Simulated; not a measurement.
# NiO (Fm-3m): energies of magnetic orders, part 3 of 4

Which of a few magnetic orders of NiO (Fm-3m) is lowest at one geometry?

DFT PBE+U (U_eff = 6.2 eV on Ni 3d), scalar-relativistic, plane waves, PAW. Earlier steps stand in the parts before.

## (5) Antiferromagnetic, propagation vector (1/2, 1/2, -1/2)

input.yaml

```yaml
crystal:
  lattice:
    - [-2.1337896542, -2.1337896542, 4.2675793084]
    - [-4.2675793084, -2.1337896542, 2.1337896542]
    - [-2.1337896542, -4.2675793084, 2.1337896542]
  atoms:
    - { symbol: Ni, position: [0.0, 0.0, 0.0], spin: 2.0 }
    - { symbol: O, position: [1.25, -0.75, -0.75] }
    - { symbol: Ni, position: [0.5, 0.5, 0.5], spin: -2.0 }
    - { symbol: O, position: [1.75, -0.25, -0.25] }
basis:
  ecutwfc: 420
  ecutrho_ratio: 4
kpoints:
  mp_grid: { grid: [10, 10, 10] }
hamiltonian:
  xc: pbe
  hubbard: { sites: [{ species: Ni, l: d, u_eff: 6.2 }] }
scf:
  occupations: { method: gaussian, width: 0.05 }
  lower_state_search: "off"
output:
  forces: true
  stress: true
  eigenvalues: true
  populations: true
  hubbard: { sites: [{ species: Ni, l: d }] }
magnetization:
  spin_polarized: true
checkpoint:
  read: start.run
  write: ck
  compress: false
  write_wavefunctions: false
  write_every: 100000
```

start.run holds the state that an earlier run reached from these same starting moments.

Run with:

```bash
$ dft run input.yaml --threads 2 --pin off --max-ram 5120MiB --backend cpu --events-out ev --progress --plain --runs-dir out
```

The program printed:

```text
Warning: RAYON_NUM_THREADS=2 ignored (pool sized by the plan → 2); use --threads N
basis.fft_grid_basis auto: the FFT boxes are laid along the combinations [[1, 0, -1], [0, 1, -1], [0, 0, 1]] of the cell's own vectors, 3.018, 3.018 and 5.227 Å long. The dense box has 24×24×36 points. Along the cell's own vectors, as sized, it would have 36×36×36, 2.25 times as many. Of the 12 symmetry operations that the crystal satisfies within crystal.symmetry.tolerance (time reversal apart; of a slab, those that keep its plane) the dense box along the cell's own vectors carries 12, and the one as laid loses 8 of those. basis.fft_grid_basis: typed keeps the cell's own vectors: state it where this run's energies or levels are differenced outside the engine with another run's, or held beside a run that keeps those vectors.
Ni: projections on atomic orbitals take those of the free atom [Ne] 3s2 3p6 3d8 4s2, of charge +0.00 (hamiltonian.pseudopotentials.projection_atoms); the dataset's partial waves leave at most 1.6e-6 of an orbital's norm unspanned inside its sphere
O: projections on atomic orbitals take those of the free atom [He] 2s2 2p4, of charge +0.00 (hamiltonian.pseudopotentials.projection_atoms); the dataset's partial waves leave at most 1.9e-8 of an orbital's norm unspanned inside its sphere
Engine: dft, x86_64-unknown-linux-gnu
Pseudopotentials: kind: paw
Pseudopotential: Ni, paw, valence charge 18, recommended cutoff 420 eV (normal), Ni.paw
Pseudopotential: O, paw, valence charge 6, recommended cutoff 420 eV (normal), O.paw
Functional definition: PBE
  parameter kappa = 0.804
  parameter beta = 0.06672455060314922
  exchange = pbe_x(kappa = kappa, mu = beta*pi^2/3)
  correlation = pbe_c(beta = beta)
Crystal: 4 atoms, lattice volume = 38.861 Å³
Basis set: ecut = 420 eV, 731 PW (Γ), FFT grids on a1−a3, a2−a3, a3, exchange–correlation on 48×48×72 points (8 copies of the dense FFT grid, shifted against one another)
Bands: 32, of which v1, the nominal top of the filled ones, is band 24 counted from 1 (23 counted from 0)
Symmetry: 12 space group operations
Space group: R-3m (ITA 166), of the structure as read, at distance tolerance 3.4e-5 Å
Magnetic group: BNS 166.102 (UNI 1332), of the structure as read, at distance tolerance 3.4e-5 Å
k-points: 116 of 1000
Non-local potential: Ni, projectors of the file, l = 0: 3, l = 1: 2, l = 2: 3, l = 3: 1
Non-local potential: O, projectors of the file, l = 0: 2, l = 1: 2, l = 2: 1
PAW form: soft (Blöchl's): semilocal exchange-correlation on the pseudo side does not see the compensation charge
PAW one-centre angular grid: Ni, 590 points (default); XC on 64 Gauss nodes
PAW one-centre angular grid: O, 110 points (default); XC on 64 Gauss nodes
Initial density: read from a saved state, or passed on in memory by an earlier SCF of this step, an earlier step, the calling program or the single point that the run made first
Stability of the state it starts from, as read at its close in the collinear treatment: not read negative (Ritz values of 1 − χ₀K, real part plus size of imaginary part, from 0.37 to 0.83, by its mixing steps under the symmetry group of the SCF that read it); its run was given moments
Starting moments: Σ|m| = 4 μB on 2 of 4 sites; this step starts from the density that it was given
Initial wavefunctions: pseudopotential atomic-orbital guess
Functional: x = pbe(κ = 0.804, μ = 0.2195149727645171), c = pbe(β = 0.06672455060314922)
the translation (0.5, 0.5, 0.5) carries every atom to within crystal.symmetry.tolerance of an atom of its element with the starting moment reversed, but both spin channels are solved: the run starts from a saved state that isn't shown to keep it, or this solve from the single point that its walk made first
iter 1 solved again at ethr=1.14e-8 eV; its pass at ethr=3.10e-3 eV (dr2=5.45e-6 eV) is discarded
SCF iter   1: F=—  HF=-12809.619325 eV  |F-HF|=—  |Δ(HF+E_count)|=         —  Δρ=1.03e-4 (↑1.03e-4 ↓1.03e-4)  dr2=1.08e-5  dr2_m=8.71e-7  M=0.000 μB ∫|m|=3.631 μB  β_m=0.30  ethr=1.14e-8  ⟨swp⟩=3.3  Hψ=48448  notcnv=0
preconditioner: auto → none  [insulator: Δε(μ)=2.685 eV  Ē_g=14.505 eV  σ=0.050 eV  W_gap=1.00  n_scr=16 (ndim 8)  ℏωp=33.7 eV  f_vac=0.000  D(μ)=0.00/eV (n_scr^D=0)  ε∞_Penn≈6.4]
SCF iter   2: F=—  HF=-12809.619322 eV  |F-HF|=—  |Δ(HF+E_count)|=   2.09e-6  Δρ=5.18e-5 (↑5.18e-5 ↓5.18e-5)  dr2=1.14e-6  dr2_m=1.43e-7  M=0.000 μB ∫|m|=3.631 μB  β_m=0.29  ethr=1.14e-8  ⟨swp⟩=2.0  Hψ=11066  notcnv=0
SCF iter   3: F=—  HF=-12809.619322 eV  |F-HF|=—  |Δ(HF+E_count)|=   1.84e-7  Δρ=3.21e-5 (↑3.21e-5 ↓3.21e-5)  dr2=2.93e-7  dr2_m=1.28e-7  M=0.000 μB ∫|m|=3.631 μB  β_m=0.45  ethr=2.38e-9  ⟨swp⟩=2.5  Hψ=10845  notcnv=0
SCF iter   4: F=-12809.619322 eV  HF=-12809.619322 eV  |F-HF|=3.99e-8  |Δ(HF+E_count)|=   2.89e-8  Δρ=1.49e-5 (↑1.49e-5 ↓1.49e-5)  dr2=8.12e-8  dr2_m=2.79e-8  M=0.000 μB ∫|m|=3.631 μB  ethr=2.08e-10  ⟨swp⟩=3.9  Hψ=22158  notcnv=0
SCF 1 converged in 4 iterations: F = -12809.619322 eV  dr2 = 8.12e-8
SCF converged after 4 iterations
Magnetization: 0.0000 μB (24.0000 up, 24.0000 down)
Absolute magnetization: 3.6287 μB (∫|ρ↑−ρ↓|, with the PAW one-centre terms)
Spin contamination: 1.9351 ħ² per cell (⟨S²⟩ above its minimum at these occupations)
Per-site moments (μB) at R_I (Å): [(1.688857054196524, 0.8801882323575), (5.184562159311137e-9, 0.8801882323575), (-1.6888570636482798, 0.8801882323575), (5.184561685359213e-9, 0.8801882323575)]
Free energy (F): -12809.619322 eV
Harris-Foulkes:  -12809.619322 eV  (|F-HF|=3.99e-8)
Internal energy: -12809.619322 eV  (E = F + TS)
E sigma→0 (E₀):  -12809.619322 eV
Fermi energy:    13.168050 eV
--- Per-component energies (eV) ---
  E_band       = -769.309132
  E_kinetic    = 896.250383
  E_local      = -8193.838875  (includes V_loc(G=0)·N_el)
  E_nonlocal   = 1379.903856
  E_hartree    = 3359.688685
  E_xc         = -310.936631
  E_vxc        = -398.687510  (∫ρ·V_xc dr)
  E_hubbard    = 1.619444  (on-site DFT+U / exact-exchange correction)
  E_vhub       = -47.988612  (the Hubbard potential's part of the band-sum identity)
  E_paw        = -3578.806934  (= ΣΔE_a)
  E_vpaw       = -1124.352385  (= ΣTr[D̂ρ^β])
  E_aug_tail   = 0.005582  (compensation charges beyond the density's cutoff)
  E_ewald      = -6363.504833
  E_smearing   = -0.000000  (= −TS)
  E_closure    = 0.000000  (closes the sum)
  Σ components = -12809.619322   (vs F -12809.619322, Δ=0.00e0)
--- Forces (eV/Å), atoms counted from 1 ---
  atom   1  Ni     0.00000000     0.00000000    -0.00000000
  atom   2  O     -0.00000001    -0.00000001     0.00000001
  atom   3  Ni    -0.00000000    -0.00000000     0.00000000
  atom   4  O      0.00000001     0.00000001    -0.00000001
  max |Σ_I F_I| component: 0.00e0 eV/Å
--- Stress (GPa, compression-positive) ---
       -2.078870      -0.064041       0.064041
       -0.064041      -2.078870       0.064041
        0.064041       0.064041      -2.078870
  P = ⅓ Tr σ = -2.0789 GPa (-20.789 kbar)
--- Band table (eV; the first three rows and the last of 232) ---
  k-point 0 ↑: bands = ["-92.0036", "-89.8030", "-52.3721", "-52.3631", "-52.3631", "-50.2243", "-50.2142", "-50.2142", "-6.1113", "-4.8207", "4.9020", "5.6035", "5.6035", "7.1557", "7.1557", "7.4051", "8.1907", "8.1907", "9.5587", "11.0279", "11.0279", "11.0307", "11.0745", "11.0745", "14.5106", "15.9479", "15.9479", "18.6564", "22.8738", "26.7615", "26.7615", "30.6457"]
  k-point 1 ↑: bands = ["-92.0034", "-89.8028", "-52.3719", "-52.3646", "-52.3635", "-50.2241", "-50.2161", "-50.2147", "-6.0142", "-4.8133", "5.0552", "5.6211", "5.6302", "7.0770", "7.1551", "7.4241", "8.0674", "8.2308", "9.5367", "10.2353", "10.7735", "10.8331", "11.2507", "11.3342", "15.1767", "15.8309", "15.9294", "19.2697", "22.7179", "25.9686", "26.9959", "28.8138"]
  k-point 2 ↑: bands = ["-92.0030", "-89.8023", "-52.3714", "-52.3687", "-52.3645", "-50.2236", "-50.2207", "-50.2159", "-5.7499", "-4.7894", "5.3475", "5.6853", "5.7907", "6.8021", "7.1868", "7.4516", "7.7116", "8.3296", "9.3815", "9.5324", "10.4284", "10.4544", "11.2328", "11.3555", "15.4350", "15.8905", "16.8813", "20.5694", "22.3098", "24.6232", "26.8170", "27.5367"]
  k-point 115 ↓: bands = ["-92.0033", "-89.8027", "-52.3722", "-52.3631", "-52.3631", "-50.2245", "-50.2143", "-50.2143", "-5.5273", "-5.5159", "5.6671", "5.6671", "6.1414", "6.7134", "7.2100", "7.2100", "8.0182", "8.0182", "9.2761", "9.6868", "10.4337", "10.4337", "11.8248", "11.8248", "15.7811", "15.7811", "17.2562", "17.3856", "24.9774", "25.0568", "28.8598", "28.8598"]
Occupation matrices written to <dir>
--- Löwdin populations: 4 sites ---
  site symbol       q [e]    m [muB]
     0     Ni     16.8020     1.6883
     1      O      7.0761     0.0000
     2     Ni     16.8020    -1.6883
     3      O      7.0761     0.0000
  spilling = 0.005081 (of n_electrons = 48.000000)
--- Occupation matrices: 2 shells (run DFT+U table (all-electron-ortho-atomic); ε = 7.89e-3) ---
  Ni0 d_3D: site group Oh (m-3m); on the run's cell D3d (-3m)
  Ni0 d_3D up     Tr n = 4.9878  λ = 0.995 0.995 0.999 0.999 0.999  [5× z2 0.20 (T2g 0.60) T2g(0.60)/Eg(0.80)]
  Ni0 d_3D dn     Tr n = 3.2747  λ = 0.141 0.141 0.998 0.998 0.998  [2× z2 0.50 (Eg 1.00) Eg(1.00)/Eg(1.00) | 3× xz 0.33 (T2g 1.00) T2g(1.00)/Eg(0.67)]
  Ni2 d_3D: site group Oh (m-3m); on the run's cell D3d (-3m)
  Ni2 d_3D up     Tr n = 3.2747  λ = 0.141 0.141 0.998 0.998 0.998  [2× z2 0.50 (Eg 1.00) Eg(1.00)/Eg(1.00) | 3× xz 0.33 (T2g 1.00) T2g(1.00)/Eg(0.67)]
  Ni2 d_3D dn     Tr n = 4.9878  λ = 0.995 0.995 0.999 0.999 0.999  [5× z2 0.20 (T2g 0.60) T2g(0.60)/Eg(0.80)]
  Tr n, λ and their labels are of the run-group-symmetrised matrices; stabiliser: 24 of 48 elements of G0×{1,Θ} (closed), max defect 1.1e-8 at τ = 1.7e-3
```

Wall time 20 s (2 threads of Intel Xeon at 2.50GHz (Skylake/Cascade Lake), shared host); peak memory 0.61 GiB.

This gives: volume 9.715 Å³/atom, pressure -2.08 GPa, gap on the mesh 2.69 eV, moments in the atoms' spheres Ni 1.69, -1.69 μB.

In this order, neighbours among magnetic atoms: 6 of 12 parallel, 0 of 6 parallel (shell by shell, nearest first).

## (6) The orders side by side

Orders of one name are numbered as they were run above.

```csv
order,above the lowest (meV/atom),largest moment (μB),pressure (GPa),gap on the mesh (eV),order kept
ferromagnetic,41.0,1.74,0.0,1.94,yes
"antiferromagnetic, propagation vector (1, 0, 0)",45.4,1.74,0.2,2.00,yes
"antiferromagnetic, propagation vector (1/2, 1/2, -1/2)",0.0,1.69,-2.1,2.69,yes
```

The first row is the run of the earlier session that started with parallel moments (-3202.3638 eV/atom).

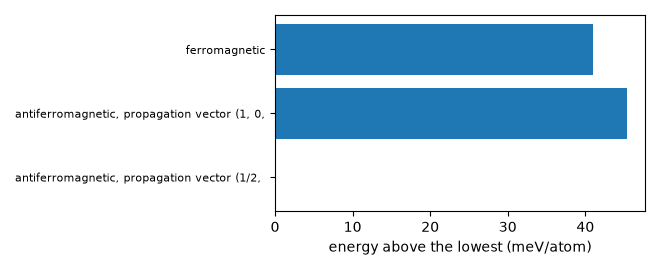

Energy of each order.

The work goes on in this order: antiferromagnetic, propagation vector (1/2, 1/2, -1/2), the lowest.

(Part 3 of 4 ends here.)
